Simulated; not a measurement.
## Atomic calculation, with input and output: Si²⁺

The silicon ion Si²⁺ in the configuration [Ne] 3s2. Computed at this level: scalar-relativistic Kohn-Sham, BLYP, spin-unpolarised, spherical densities, point nucleus (the in-house radial solver).

## Input file
```
Z 14
configuration [Ne] 3s2
relativity scalar-relativistic
functional b88,lyp
spin unpolarised
nucleus point
c 137.035999084
```

Energies in input and log are in hartree, lengths in bohr.

## The program's output
```
1s      1   2.0000         -66.48476635
2s      1   2.0000          -5.90259060
2p      1   6.0000          -4.29706370
3s      1   2.0000          -1.04662476
Etot -289.1367626207574
Ekin 289.89884204512884
Encl -681.0110825105616
Eh 122.29156661118066
Exc -20.316088766505374
err 2.288293628237787e-09
it 13
```

## Slater integrals of the outer shells (hartree)

```
 integral   value
F0(3s,3s)  0.4623
F0(3s,2p)  0.6131
G1(3s,2p)  0.0459
F0(3s,2s)  0.6092
G0(3s,2s)  0.0365
F0(3s,1s)  0.6694
G0(3s,1s)  0.0177
F0(2p,2p)  1.7168
```

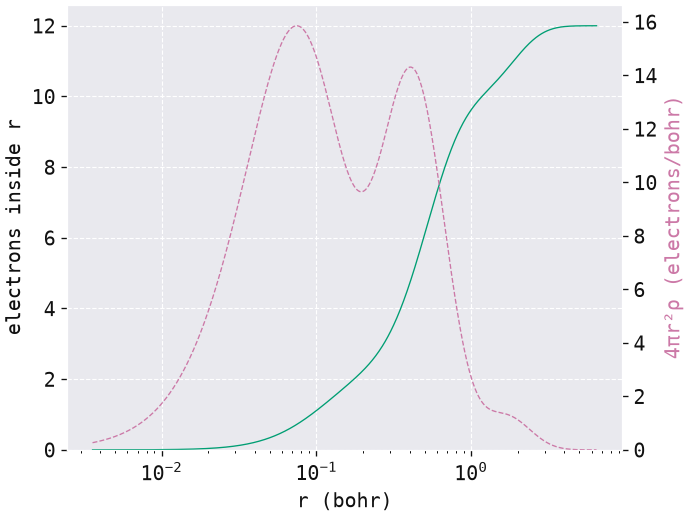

**Figure 1.** The number of electrons inside radius r (solid) and the radial density 4πr²ρ (dashed). The count levels off at 12 electrons. Half of them lie within 0.493 bohr, 90 % within 1.72 bohr and 99 % within 3.19 bohr. The radial density has a minimum at 0.196 bohr, where the count stands at 2.2; this parts the shells that the density resolves.

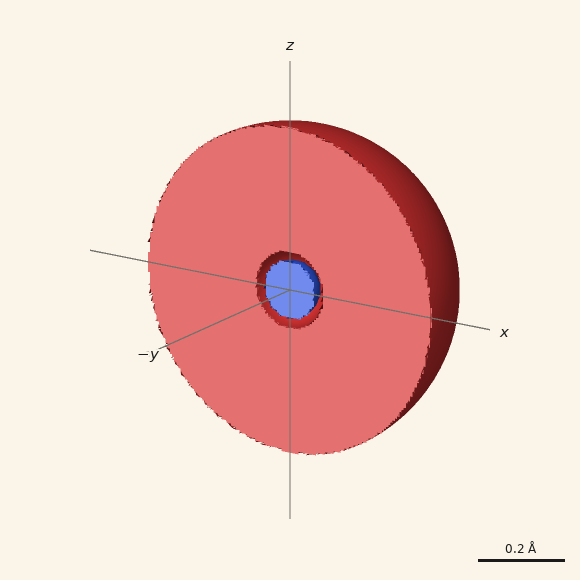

**Figure 2.** The 2s orbital. The surface of constant |ψ| that holds about 80 % of the electron is drawn, red where ψ is positive and blue where it is negative, with the half in front of the xz plane cut away and the cut face painted. The radial function comes from the spherical calculation and is multiplied by a real spherical harmonic; the overall sign is chosen so that the largest lobe of P(r) is positive; at the scalar-relativistic level it is the large component. It has no angular node and 1 radial node, at r = 0.152 bohr. The outermost maximum of P² lies at 0.454 bohr, ⟨r⟩ = 0.568 bohr, 90 % of the charge lies within 0.895 bohr, and the eigenvalue is −160.6 eV, with 2 electrons in the shell.

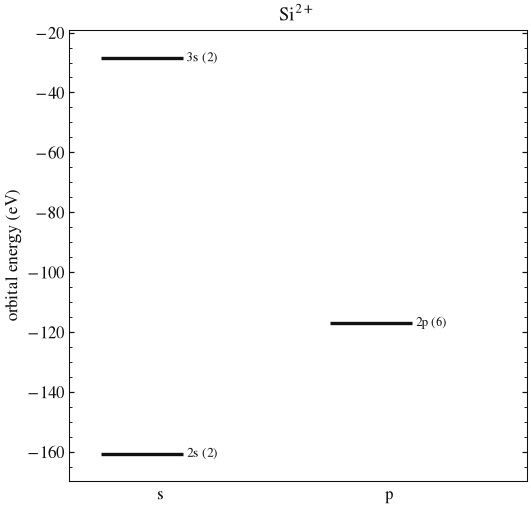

**Figure 3.** The outer levels are drawn by angular momentum (occupations in brackets). The highest occupied level is 3s at −28.5 eV. From the top down the occupied levels run 3s (−28.5 eV), 2p (−116.9 eV), 2s (−160.6 eV). The measured ionisation energy (NIST) is 33.5 eV; minus the highest level, 28.5 eV, lies 15 % below it, as is usual for a semilocal functional, whose potential decays too fast.

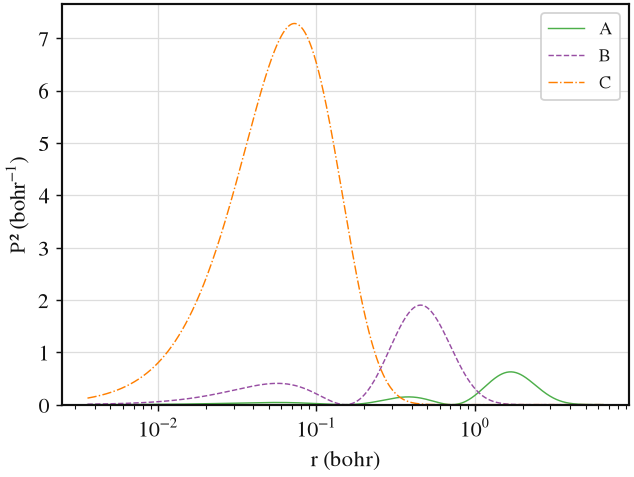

**Figure 4.** The radial probability densities P² of 1s, 3s and 2s. A is 3s; B is 2s; C is 1s. 1s: outer maximum at 0.0726 bohr, ⟨r⟩ = 0.111 bohr, 0 nodes, eigenvalue −1809 eV; 2s: outer maximum at 0.454 bohr, ⟨r⟩ = 0.568 bohr, 1 node, eigenvalue −160.6 eV; 3s: outer maximum at 1.68 bohr, ⟨r⟩ = 1.95 bohr, 2 nodes, eigenvalue −28.5 eV.

## Results in brief

- outcome: converged
- total energy: −289.136763 hartree
- kinetic energy: 289.898842 hartree
- electron–nucleus energy: −681.011083 hartree
- Hartree energy: 122.291567 hartree
- exchange–correlation energy: −20.316089 hartree
- radius at density 0.001 e/bohr³: 3.43 bohr
- SCF iterations: 13
- hardware: 1 CPU thread, shared host

Run time: the run behind this needed 0.05 s of wall time on one thread (processor not recorded).
